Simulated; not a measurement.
# ZrZn: substituted relatives, part 2 of 3

Aim: put other elements on the sites of ZrZn (Zn → Hg, Zr → Hf; Zn → Ca; Zr → Hf), relax each crystal within the symmetry of the start, and see how size, gap and stability follow.

DFT PBEsol, scalar-relativistic, plane waves, PAW. Earlier steps stand in the parts before.

## Step 5: Full relaxation (HfHg)

Input file input.yaml:

```yaml
crystal:
  lattice:
    - [3.4374883336, 0.0, 0.0]
    - [0.0, 3.4374883336, 0.0]
    - [0.0, 0.0, 3.4374883336]
  atoms:
    - { symbol: Hf, position: [0.5, 0.5, 0.5] }
    - { symbol: Hg, position: [0.0, 0.0, 0.0] }
basis:
  ecutwfc: 420
kpoints:
  mp_grid: { grid: [12, 12, 12] }
hamiltonian:
  xc: pbesol
scf:
  occupations: { method: gaussian, width: 0.1 }
output:
  forces: true
  stress: true
  eigenvalues: true
relax:
  adjacent_minimum: "off"
  f_tol: 0.01
  max_steps: 60
  cell: { stress_tol: 0.1 }
```

Command:

```sh
dft run input.yaml --threads 1 --pin off --max-ram 2560MiB --backend cpu --events-out ev --progress --plain --runs-dir out
```

Standard output, cut to the lines that bear on the results:

```text
Warning: RAYON_NUM_THREADS=1 ignored (pool sized by the plan → 1); use --threads N
[...]
Pseudopotentials: kind: paw
Pseudopotential: Hf, paw, valence charge 26, recommended cutoff 420 eV (normal), Hf.paw
Pseudopotential: Hg, paw, valence charge 20, recommended cutoff 420 eV (normal), Hg.paw
Functional definition: PBEsol
[...]
Crystal: 2 atoms, lattice volume = 40.618 Å³
[...]
  P = ⅓ Tr σ = -0.0628 GPa (-0.628 kbar)
--- Band table (eV; the first three rows and the last of 84) ---
[...]
--- Relaxed structure (1 steps of the walk, 1 accepted, 1 SCFs on fresh bases) ---
  F+E_penalty+E_count = -29266.28597142 eV   max|allowed force component| = 6.995e-29 eV/Å   (the final SCF, on the basis selected at the relaxed cell)
  cell:  # Å, volume = 40.6185 Å³
    - [3.4374883336, 0.0, 0.0]
    - [0.0, 3.4374883336, 0.0]
    - [0.0, 0.0, 3.4374883336]
  atoms:
    - { symbol: Hf, position: [0.5, 0.5, 0.5] }
    - { symbol: Hg, position: [0.0, 0.0, 0.0] }
```

It took 12 s on 1 thread of Arm Neoverse V1, shared host; peak memory 0.38 GiB.

The steps of the relaxation:

```csv
step,E - E(step 1) (eV/cell),largest force component (eV/Å),pressure (GPa),volume (Å³)
1,0.0000,0.0000,-0.06,40.62
2,0.0000,0.0000,-0.06,40.62
```

Step 1 is the start. Step 2 repeats the geometry before it on a plane-wave basis chosen anew for that cell, so its energy need not be comparable with the rows above.

|  | before | after | change |
| --- | --- | --- | --- |
| a (Å) | 3.437 | 3.437 | 0.0 % |
| b (Å) | 3.437 | 3.437 | 0.0 % |
| c (Å) | 3.437 | 3.437 | 0.0 % |
| volume (Å³/atom) | 20.31 | 20.31 | 0.0 % |
| shortest distance (Å) | 2.977 | 2.977 | 0.0 % |
| space group (0.01 Å) | Pm-3m | Pm-3m | same |

The run keeps the 48 symmetry operations of the start, so it could not have lowered the symmetry.

## Step 6: The substitution Zn → Ca

The start of CaZr: fractional positions of relaxed ZrZn, cell scaled by 1.123, a guess from tabulated radii.

## Step 7: Quick check of gap, pressure and forces (CaZr)

Input file input.yaml:

```yaml
crystal:
  lattice:
    - [3.6962062371, 0.0, 0.0]
    - [0.0, 3.6962062371, 0.0]
    - [0.0, 0.0, 3.6962062371]
  atoms:
    - { symbol: Zr, position: [0.5, 0.5, 0.5] }
    - { symbol: Ca, position: [0.0, 0.0, 0.0] }
basis:
  ecutwfc: 420
kpoints:
  mp_grid: { grid: [6, 6, 6] }
hamiltonian:
  xc: pbesol
scf:
  occupations: { method: gaussian, width: 0.1 }
output:
  forces: true
  stress: true
  eigenvalues: true
```

Command:

```sh
dft run input.yaml --threads 1 --pin off --max-ram 2560MiB --backend cpu --events-out ev --progress --plain --runs-dir out
```

Standard output, cut to the lines that bear on the results:

```text
Warning: RAYON_NUM_THREADS=1 ignored (pool sized by the plan → 1); use --threads N
[...]
Pseudopotentials: kind: paw
Pseudopotential: Zr, paw, valence charge 12, recommended cutoff 420 eV (normal), Zr.paw
Pseudopotential: Ca, paw, valence charge 10, recommended cutoff 420 eV (normal), Ca.paw
Functional definition: PBEsol
[...]
Crystal: 2 atoms, lattice volume = 50.497 Å³
[...]
  atom   2  Ca    -0.00000000     0.00000000     0.00000000
[...]
--- Stress (GPa, compression-positive) ---
        4.668149      -0.000000       0.000000
        0.000000       4.668149       0.000000
        0.000000       0.000000       4.668149
  P = ⅓ Tr σ = 4.6681 GPa (46.681 kbar)
--- Band table (eV; the first three rows and the last of 20) ---
  k-point 0: bands = ["-38.1799", "-29.2092", "-16.1890", "-16.1890", "-16.1890", "-10.3148", "-10.3148", "-10.3148", "5.8116", "9.0478", "9.0478", "12.4356", "12.4356", "12.4356", "15.2007"]
[...]
```

Run time: 1.5 s. Hardware: 1 thread of Arm Neoverse V1, shared host; peak memory 0.28 GiB.

The probe gives pressure 4.7 GPa, largest force 0.00 eV/Å, gap on this mesh none (metal). The gap decides the next run's mesh: 12×12×12 points.

## Step 8: Relaxing cell and atoms (CaZr)

input.yaml: that of step 7 with these lines changed.

```diff
@@ -11,3 +11,3 @@
 kpoints:
-  mp_grid: { grid: [6, 6, 6] }
+  mp_grid: { grid: [12, 12, 12] }
 hamiltonian:
@@ -20 +20,6 @@
   eigenvalues: true
+relax:
+  adjacent_minimum: "off"
+  f_tol: 0.01
+  max_steps: 60
+  cell: { stress_tol: 0.1 }
```

Command:

```sh
dft run input.yaml --threads 1 --pin off --max-ram 2560MiB --backend cpu --events-out ev --progress --plain --runs-dir out
```

Standard output:

```text
Warning: RAYON_NUM_THREADS=1 ignored (pool sized by the plan → 1); use --threads N
Engine: dft, aarch64-unknown-linux-gnu
Pseudopotentials: kind: paw
Pseudopotential: Zr, paw, valence charge 12, recommended cutoff 420 eV (normal), Zr.paw
Pseudopotential: Ca, paw, valence charge 10, recommended cutoff 420 eV (normal), Ca.paw
Functional definition: PBEsol
  exchange = pbesol_x
  correlation = pbesol_c
Crystal: 2 atoms, lattice volume = 50.497 Å³
Basis set: ecut = 420 eV, 1021 PW (Γ), exchange–correlation on 50×50×50 points (8 copies of the dense FFT grid, shifted against one another)
Bands: 15, of which v1, the nominal top of the filled ones, is band 11 counted from 1 (10 counted from 0)
Symmetry: 48 space group operations
Space group: Pm-3m (ITA 221), of the structure as read, at distance tolerance 3.7e-5 Å
k-points: 84 of 1728
Non-local potential: Zr, projectors of the file, l = 0: 3, l = 1: 2, l = 2: 2, l = 3: 2
Non-local potential: Ca, projectors of the file, l = 0: 3, l = 1: 2, l = 2: 2
PAW form: soft (Blöchl's): semilocal exchange-correlation on the pseudo side does not see the compensation charge
PAW frozen core: Zr, regenerated for the run's functional, and the local potential with it (the file was generated under x = pbe(κ = 0.804, μ = 0.2195149727645171), c = pbe(β = 0.06672455060314922))
PAW frozen core: Ca, regenerated for the run's functional, and the local potential with it (the file was generated under x = pbe(κ = 0.804, μ = 0.2195149727645171), c = pbe(β = 0.06672455060314922))
PAW one-centre angular grid: Zr, 590 points (default); XC on 64 Gauss nodes
PAW one-centre angular grid: Ca, 110 points (default); XC on 64 Gauss nodes
Initial density: superposition of atomic densities (neutral atoms: chi_scale 0, normalization atom), corrected by the library's trained network
Initial wavefunctions: pseudopotential atomic-orbital guess
Functional: x = pbesol(κ = 0.804, μ = 0.12345679012345678), c = pbesol(β = 0.046)
SCF iter   1: F=—  HF=-5921.043553 eV  |F-HF|=—  |Δ(HF+E_count)|=         —  Δρ=3.72e-3  dr2=1.32e-2  ethr=1.77e-3  ⟨swp⟩=5.7  Hψ=7251  notcnv=0
preconditioner: auto → none  [metal: Δε(μ)=0.012 eV  Ē_g=2.840 eV  σ=0.100 eV  W_gap=0.07  n_scr=6 (ndim 8)  ℏωp=12.8 eV  f_vac=0.000  D(μ)=2.53/eV (n_scr^D=26)  sad-step TF]
SCF iter   2: F=—  HF=-5921.040735 eV  |F-HF|=—  |Δ(HF+E_count)|=   2.82e-3  Δρ=1.95e-3  dr2=3.56e-3  ethr=6.01e-5  ⟨swp⟩=1.0  Hψ=1933  notcnv=0
SCF iter   3: F=—  HF=-5921.039784 eV  |F-HF|=—  |Δ(HF+E_count)|=   9.51e-4  Δρ=3.21e-4  dr2=8.73e-5  ethr=1.62e-5  ⟨swp⟩=2.0  Hψ=1494  notcnv=0
SCF iter   4: F=—  HF=-5921.039701 eV  |F-HF|=—  |Δ(HF+E_count)|=   8.25e-5  Δρ=5.58e-5  dr2=1.58e-6  ethr=3.97e-7  ⟨swp⟩=2.4  Hψ=1828  notcnv=0
iter 5 did not close the SCF: its close was put off for the readings that it lacked (scf_convergence_deferred on its scf_iter line)
SCF iter   5: F=-5921.039701 eV  HF=-5921.039701 eV  |F-HF|=4.64e-8  |Δ(HF+E_count)|=   2.76e-7  Δρ=1.24e-5  dr2=7.46e-8  ethr=7.16e-9  ⟨swp⟩=2.3  Hψ=2136  notcnv=0
SCF iter   6: F=-5921.039701 eV  HF=-5921.039701 eV  |F-HF|=1.71e-8  |Δ(HF+E_count)|=   1.91e-8  Δρ=4.99e-6  dr2=2.17e-8  ethr=3.39e-10  ⟨swp⟩=2.2  Hψ=4965  notcnv=0
SCF 1 converged in 6 iterations: F = -5921.039701 eV  dr2 = 2.17e-8
relax step   1: F+E_penalty+E_count = -5921.03970102 eV  Δ(F+E_penalty+E_count) = +0.000e0 eV  max|allowed force component| = 8.546e-30 eV/Å  Δτ_max = 0.0000 Å  P = +4.643 GPa  Ω = 50.497 Å³  (6 SCF iters, dr2 threshold 1.00e-7 eV, accepted)
Crystal: 2 atoms, lattice volume = 56.083 Å³
Basis set: ecut = 420 eV, 1045 PW (Γ), exchange–correlation on 50×50×50 points (8 copies of the dense FFT grid, shifted against one another)
Initial density: handed on by an earlier stage of this run
Initial wavefunctions: those handed on with the density
iter 1 solved again at ethr=3.09e-5 eV; its pass at ethr=3.10e-3 eV (dr2=6.80e-3 eV) is discarded
SCF iter   1: F=—  HF=-5921.101239 eV  |F-HF|=—  |Δ(HF+E_count)|=         —  Δρ=2.52e-3  dr2=7.00e-3  ethr=3.09e-5  ⟨swp⟩=1.0  Hψ=8390  notcnv=0
preconditioner: auto → Kerker (q_TF=auto, 2.334 Å⁻¹)  [metal: Δε(μ)=0.014 eV  Ē_g=2.640 eV  σ=0.100 eV  W_gap=0.08  n_scr=18 (ndim 8)  ℏωp=12.1 eV  f_vac=0.000  D(μ)=2.73/eV (n_scr^D=26)]
SCF iter   2: F=—  HF=-5921.099803 eV  |F-HF|=—  |Δ(HF+E_count)|=   1.44e-3  Δρ=1.15e-3  dr2=1.10e-3  ethr=3.09e-5  ⟨swp⟩=2.0  Hψ=1456  notcnv=0
SCF iter   3: F=—  HF=-5921.099733 eV  |F-HF|=—  |Δ(HF+E_count)|=   7.04e-5  Δρ=3.67e-4  dr2=5.14e-5  ethr=5.00e-6  ⟨swp⟩=2.0  Hψ=1503  notcnv=0
SCF iter   4: F=—  HF=-5921.099658 eV  |F-HF|=—  |Δ(HF+E_count)|=   7.46e-5  Δρ=5.25e-5  dr2=1.31e-6  ethr=2.34e-7  ⟨swp⟩=1.1  Hψ=1335  notcnv=0
SCF iter   5: F=-5921.099659 eV  HF=-5921.099659 eV  |F-HF|=1.34e-9  |Δ(HF+E_count)|=   4.91e-7  Δρ=6.78e-6  dr2=1.87e-8  ethr=9.09e-10  ⟨swp⟩=5.4  Hψ=6104  notcnv=0
SCF 2 converged in 5 iterations: F = -5921.099659 eV  dr2 = 1.87e-8
relax step   2: F+E_penalty+E_count = -5921.09965869 eV  Δ(F+E_penalty+E_count) = -5.996e-2 eV  max|allowed force component| = 5.456e-30 eV/Å  Δτ_max = 0.0000 Å  P = -0.788 GPa  Ω = 56.083 Å³  energy of the carried Pulay correction = -1.728e-4 eV  (5 SCF iters, dr2 threshold 2.00e-7 eV, accepted)
Crystal: 2 atoms, lattice volume = 55.197 Å³
iter 1 solved again at ethr=6.81e-7 eV; its pass at ethr=3.10e-3 eV (dr2=1.50e-4 eV) is discarded
SCF iter   1: F=—  HF=-5921.102241 eV  |F-HF|=—  |Δ(HF+E_count)|=         —  Δρ=3.77e-4  dr2=1.63e-4  ethr=6.81e-7  ⟨swp⟩=2.0  Hψ=8260  notcnv=0
preconditioner: auto → Kerker (q_TF=auto, 2.341 Å⁻¹)  [metal: Δε(μ)=0.006 eV  Ē_g=2.680 eV  σ=0.100 eV  W_gap=0.03  n_scr=18 (ndim 8)  ℏωp=12.2 eV  f_vac=0.000  D(μ)=2.71/eV (n_scr^D=26)]
SCF iter   2: F=—  HF=-5921.102113 eV  |F-HF|=—  |Δ(HF+E_count)|=   1.28e-4  Δρ=1.75e-4  dr2=2.68e-5  ethr=6.81e-7  ⟨swp⟩=2.0  Hψ=1458  notcnv=0
SCF iter   3: F=—  HF=-5921.102110 eV  |F-HF|=—  |Δ(HF+E_count)|=   2.49e-6  Δρ=5.57e-5  dr2=1.20e-6  ethr=1.22e-7  ⟨swp⟩=2.1  Hψ=1553  notcnv=0
SCF iter   4: F=-5921.102110 eV  HF=-5921.102110 eV  |F-HF|=5.81e-9  |Δ(HF+E_count)|=   3.75e-7  Δρ=8.02e-6  dr2=3.03e-8  ethr=9.09e-10  ⟨swp⟩=5.1  Hψ=5927  notcnv=0
SCF 3 converged in 4 iterations: F = -5921.102110 eV  dr2 = 3.03e-8
relax step   3: F+E_penalty+E_count = -5921.10211044 eV  Δ(F+E_penalty+E_count) = -2.452e-3 eV  max|allowed force component| = 1.315e-30 eV/Å  Δτ_max = 0.0000 Å  P = -0.081 GPa  Ω = 55.197 Å³  energy of the carried Pulay correction = -1.466e-4 eV  (4 SCF iters, dr2 threshold 2.00e-7 eV, accepted)
Basis set: ecut = 420 eV, 1045 PW (Γ), exchange–correlation on 54×54×54 points (8 copies of the dense FFT grid, shifted against one another)
Initial wavefunctions: pseudopotential atomic-orbital guess (no wavefunctions were taken with the density)
iter 1 solved again at ethr=1.80e-7 eV; its pass at ethr=3.10e-3 eV (dr2=3.95e-5 eV) is discarded
SCF iter   1: F=—  HF=-5921.102283 eV  |F-HF|=—  |Δ(HF+E_count)|=         —  Δρ=6.27e-5  dr2=2.36e-7  ethr=1.80e-7  ⟨swp⟩=3.0  Hψ=10895  notcnv=0
preconditioner: auto → Kerker (q_TF=auto, 2.341 Å⁻¹)  [metal: Δε(μ)=0.006 eV  Ē_g=2.678 eV  σ=0.100 eV  W_gap=0.03  n_scr=18 (ndim 8)  ℏωp=12.2 eV  f_vac=0.000  D(μ)=2.71/eV (n_scr^D=26)]
SCF iter   2: F=—  HF=-5921.102299 eV  |F-HF|=—  |Δ(HF+E_count)|=   1.59e-5  Δρ=3.25e-5  dr2=6.56e-8  ethr=1.07e-9  ⟨swp⟩=1.9  Hψ=1712  notcnv=0
SCF iter   3: F=—  HF=-5921.102299 eV  |F-HF|=—  |Δ(HF+E_count)|=   4.56e-9  Δρ=1.55e-6  dr2=8.13e-10  ethr=2.98e-10  ⟨swp⟩=2.8  Hψ=2115  notcnv=0
SCF iter   4: F=-5921.102299 eV  HF=-5921.102299 eV  |F-HF|=0.00e0  |Δ(HF+E_count)|=  1.86e-10  Δρ=4.32e-7  dr2=5.57e-11  ethr=1.00e-12  ⟨swp⟩=4.0  Hψ=4422  notcnv=0
SCF 4 converged in 4 iterations: F = -5921.102299 eV  dr2 = 5.57e-11
relax step   4: F+E_penalty+E_count = -5921.10229881 eV  Δ(F+E_penalty+E_count) = -1.884e-4 eV  max|allowed force component| = 9.203e-31 eV/Å  Δτ_max = 0.0000 Å  P = -0.077 GPa  Ω = 55.197 Å³  stress off target by 7.74e-2 GPa  SCF on the basis re-selected at this cell (its energy is not comparable with the rows above)  (4 SCF iters)
basis re-selected at this cell: Δ(F+E_penalty+E_count) = -1.884e-4 eV, ΔP = +0.003 GPa vs the last step (what re-selecting the basis moved, of the pressure what is left beyond the Pulay correction that the steps carried, after the strain that the cell walked since its last selection, with what the two solves' SCF thresholds leave and, on support functions, any second-order correction that the steps lacked; it is no measure of the basis error at this ecutwfc). The dense FFT grid was sized anew with the basis: this SCF ran on 27×27×27 points, the steps before it on 25×25×25, so part of this shift can come from that change (see relax.cell in the input reference). This SCF's stress stands 7.74e-2 GPa from its target on what of the cell is left free (relax.cell.stress_tol is 1.00e-1 GPa) and its largest allowed force component is 9.20e-31 eV/Å (relax.f_tol is 1.00e-2 eV/Å): within both
SCF converged after 4 iterations
Free energy (F): -5921.102299 eV
Harris-Foulkes:  -5921.102299 eV  (|F-HF|=0.00e0)
Internal energy: -5921.088766 eV  (E = F + TS)
E sigma→0 (E₀):  -5921.095532 eV
Entropy (-TS):   -0.013533 eV (-6.767 meV/atom)
Fermi energy:    9.639075 eV
--- Per-component energies (eV) ---
  E_band       = -265.127651
  E_kinetic    = 609.020218
  E_local      = -1430.926505  (includes V_loc(G=0)·N_el)
  E_nonlocal   = 148.585516
  E_hartree    = 456.664290
  E_xc         = -294.295012
  E_vxc        = -358.059266  (∫ρ·V_xc dr)
  E_paw        = -3737.364197  (= ΣΔE_a)
  E_vpaw       = -147.076158  (= ΣTr[D̂ρ^β])
  E_aug_tail   = 0.000018  (compensation charges beyond the density's cutoff)
  E_ewald      = -1673.057609
  E_core_change = 0.284515  (= ΣΔE_core)
  E_smearing   = -0.013533  (= −TS)
  E_closure    = 0.000000  (closes the sum)
  Σ components = -5921.102299   (vs F -5921.102299, Δ=0.00e0)
--- Forces (eV/Å), atoms counted from 1 ---
  atom   1  Zr     0.00000000     0.00000000     0.00000000
  atom   2  Ca    -0.00000000     0.00000000     0.00000000
  max |Σ_I F_I| component: 2.89e-30 eV/Å
--- Stress (GPa, compression-positive) ---
       -0.077442      -0.000000       0.000000
       -0.000000      -0.077442       0.000000
        0.000000       0.000000      -0.077442
  P = ⅓ Tr σ = -0.0774 GPa (-0.774 kbar)
--- Band table (eV; the first three rows and the last of 84) ---
  k-point 0: bands = ["-39.4783", "-30.5261", "-17.4734", "-17.4734", "-17.4734", "-11.6254", "-11.6254", "-11.6254", "4.8449", "8.1956", "8.1956", "11.2152", "11.2152", "11.2152", "13.8459"]
  k-point 1: bands = ["-39.4780", "-30.5257", "-17.4794", "-17.4726", "-17.4726", "-11.6345", "-11.6255", "-11.6255", "4.9409", "8.2450", "8.2484", "11.1723", "11.1723", "11.2472", "13.7025"]
  k-point 2: bands = ["-39.4770", "-30.5245", "-17.4955", "-17.4704", "-17.4704", "-11.6594", "-11.6256", "-11.6256", "5.2214", "8.3805", "8.3896", "11.0588", "11.0588", "11.3391", "13.3154"]
  k-point 83: bands = ["-39.4631", "-30.5038", "-17.5450", "-17.5450", "-17.5450", "-11.7325", "-11.7325", "-11.7325", "8.9733", "8.9733", "8.9733", "10.4461", "10.4461", "10.4461", "12.7966"]
--- Relaxed structure (3 steps of the walk, 3 accepted, 1 SCFs on fresh bases) ---
  F+E_penalty+E_count = -5921.10229881 eV   max|allowed force component| = 9.203e-31 eV/Å   (the final SCF, on the basis selected at the relaxed cell)
  cell:  # Å, volume = 55.1972 Å³
    - [3.807491565351013, 1.925929944387236e-34, -1.6691392851356043e-33]
    - [1.2197556314452493e-33, 3.807491565351013, -9.62964972193618e-35]
    - [-1.6691392851356043e-33, -9.62964972193618e-35, 3.807491565351013]
  atoms:
    - { symbol: Zr, position: [0.5, 0.5, 0.5] }
    - { symbol: Ca, position: [2.952649911320139e-34, -1.1289543778576976e-34, 8.684264445061268e-36] }
```

It took 19 s on 1 thread of Arm Neoverse V1, shared host; peak memory 0.36 GiB.

Relaxation path:

| step | E - E(step 1) (eV/cell) | largest force component (eV/Å) | pressure (GPa) | volume (Å³) |
| --- | --- | --- | --- | --- |
| 1 | 0.0000 | 0.0000 | 4.64 | 50.50 |
| 2 | -0.0600 | 0.0000 | -0.79 | 56.08 |
| 3 | -0.0624 | 0.0000 | -0.08 | 55.20 |
| 4 | -0.0626 | 0.0000 | -0.08 | 55.20 |

Step 1 is the start. Step 4 repeats the geometry before it on a plane-wave basis chosen anew for that cell, so its energy need not be comparable with the rows above.

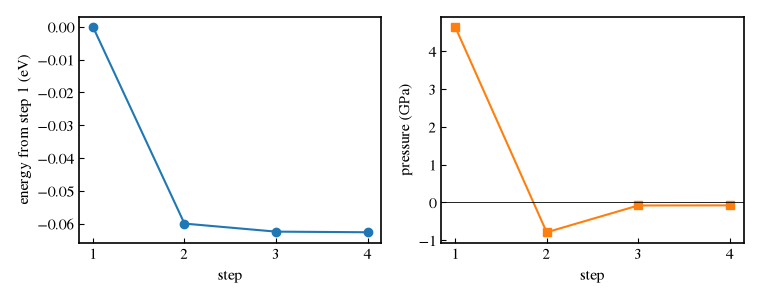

Energy and pressure along the relaxation.

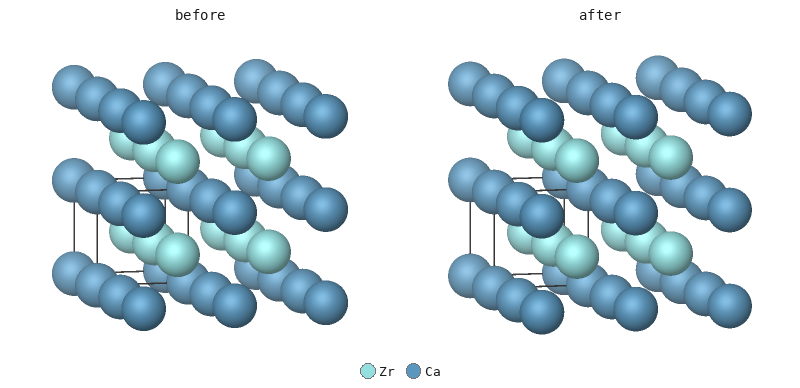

The structure before (left) and after (right) the relaxation, drawn at the same scale.

|  | before | after | change |
| --- | --- | --- | --- |
| a (Å) | 3.696 | 3.807 | +3.0 % |
| b (Å) | 3.696 | 3.807 | +3.0 % |
| c (Å) | 3.696 | 3.807 | +3.0 % |
| volume (Å³/atom) | 25.25 | 27.60 | +9.3 % |
| shortest distance (Å) | 3.201 | 3.297 | +3.0 % |
| space group (0.01 Å) | Pm-3m | Pm-3m | same |

Forces and stress were held to the start's 48 operations: a distortion of lower symmetry was not tested.

## Step 9: Second relaxation (CaZr)

input.yaml: that of step 8 with these lines changed.

```diff
@@ -2,5 +2,5 @@
   lattice:
-    - [3.6962062371, 0.0, 0.0]
-    - [0.0, 3.6962062371, 0.0]
-    - [0.0, 0.0, 3.6962062371]
+    - [3.8074915654, 0.0, 0.0]
+    - [0.0, 3.8074915654, 0.0]
+    - [0.0, 0.0, 3.8074915654]
   atoms:
```

Command:

```sh
dft run input.yaml --threads 1 --pin off --max-ram 2560MiB --backend cpu --events-out ev --progress --plain --runs-dir out
```

Standard output, cut to the lines that bear on the results:

```text
Warning: RAYON_NUM_THREADS=1 ignored (pool sized by the plan → 1); use --threads N
[...]
Pseudopotentials: kind: paw
Pseudopotential: Zr, paw, valence charge 12, recommended cutoff 420 eV (normal), Zr.paw
Pseudopotential: Ca, paw, valence charge 10, recommended cutoff 420 eV (normal), Ca.paw
Functional definition: PBEsol
[...]
Crystal: 2 atoms, lattice volume = 55.197 Å³
[...]
--- Relaxed structure (1 steps of the walk, 1 accepted, 1 SCFs on fresh bases) ---
  F+E_penalty+E_count = -5921.10229881 eV   max|allowed force component| = 3.169e-29 eV/Å   (the final SCF, on the basis selected at the relaxed cell)
  cell:  # Å, volume = 55.1972 Å³
    - [3.8074915654, 0.0, 0.0]
    - [0.0, 3.8074915654, 0.0]
    - [0.0, 0.0, 3.8074915654]
  atoms:
    - { symbol: Zr, position: [0.49999999999999994, 0.49999999999999994, 0.49999999999999994] }
    - { symbol: Ca, position: [0.0, 0.0, 0.0] }
```

It took 10 s on 1 thread of Arm Neoverse V1, shared host; peak memory 0.36 GiB.

Relaxation path:

| step | E - E(step 1) (eV/cell) | largest force component (eV/Å) | pressure (GPa) | volume (Å³) |
| --- | --- | --- | --- | --- |
| 1 | 0.0000 | 0.0000 | -0.08 | 55.20 |
| 2 | 0.0000 | 0.0000 | -0.08 | 55.20 |

Step 1 is the start. Step 2 repeats the geometry before it on a plane-wave basis chosen anew for that cell, so its energy need not be comparable with the rows above.

|  | before | after | change |
| --- | --- | --- | --- |
| a (Å) | 3.807 | 3.807 | 0.0 % |
| b (Å) | 3.807 | 3.807 | 0.0 % |
| c (Å) | 3.807 | 3.807 | 0.0 % |
| volume (Å³/atom) | 27.60 | 27.60 | 0.0 % |
| shortest distance (Å) | 3.297 | 3.297 | 0.0 % |
| space group (0.01 Å) | Pm-3m | Pm-3m | same |

The run keeps the 48 symmetry operations of the start, so it could not have lowered the symmetry.

## Step 10: The substitution Zr → Hf

HfZn starts from the relaxed positions of ZrZn, with all lengths scaled by 1.000, a guess from tabulated radii.

## Step 11: A first look at the start (HfZn)

Input file input.yaml:

```yaml
crystal:
  lattice:
    - [3.2923369587, 0.0, 0.0]
    - [0.0, 3.2923369587, 0.0]
    - [0.0, 0.0, 3.2923369587]
  atoms:
    - { symbol: Hf, position: [0.5, 0.5, 0.5] }
    - { symbol: Zn, position: [0.0, 0.0, 0.0] }
basis:
  ecutwfc: 420
kpoints:
  mp_grid: { grid: [6, 6, 6] }
hamiltonian:
  xc: pbesol
scf:
  occupations: { method: gaussian, width: 0.1 }
output:
  forces: true
  stress: true
  eigenvalues: true
```

Command:

```sh
dft run input.yaml --threads 1 --pin off --max-ram 2560MiB --backend cpu --events-out ev --progress --plain --runs-dir out
```

Standard output, cut to the lines that bear on the results:

```text
[...]
SCF converged after 8 iterations
Free energy (F): -18879.348228 eV
[...]
E sigma→0 (E₀):  -18879.346472 eV
Entropy (-TS):   -0.003513 eV (-1.756 meV/atom)
Fermi energy:    16.897537 eV
[...]
--- Forces (eV/Å), atoms counted from 1 ---
  atom   1  Hf     0.00000000     0.00000000    -0.00000000
  atom   2  Zn    -0.00000000     0.00000000    -0.00000000
[...]
--- Stress (GPa, compression-positive) ---
       -3.960684       0.000000       0.000000
        0.000000      -3.960684       0.000000
        0.000000       0.000000      -3.960684
  P = ⅓ Tr σ = -3.9607 GPa (-39.607 kbar)
--- Band table (eV; the first three rows and the last of 20) ---
  k-point 0: bands = ["-45.0422", "-13.5725", "-13.5725", "-13.5725", "4.9820", "4.9820", "4.9820", "4.9831", "5.0048", "5.0048", "5.0048", "8.0891", "9.5569", "9.5569", "9.9256", "9.9256", "9.9256", "16.1845", "16.1845", "21.1530", "21.1530", "21.1530", "22.4063"]
[...]
```

Run time: 1.9 s. Hardware: 1 thread of Arm Neoverse V1, shared host; peak memory 0.3 GiB.

The probe gives pressure -4.0 GPa, largest force 0.00 eV/Å, gap on this mesh none (metal). By this gap the next run takes a mesh of 12×12×12.

[end of part 2 of 3]
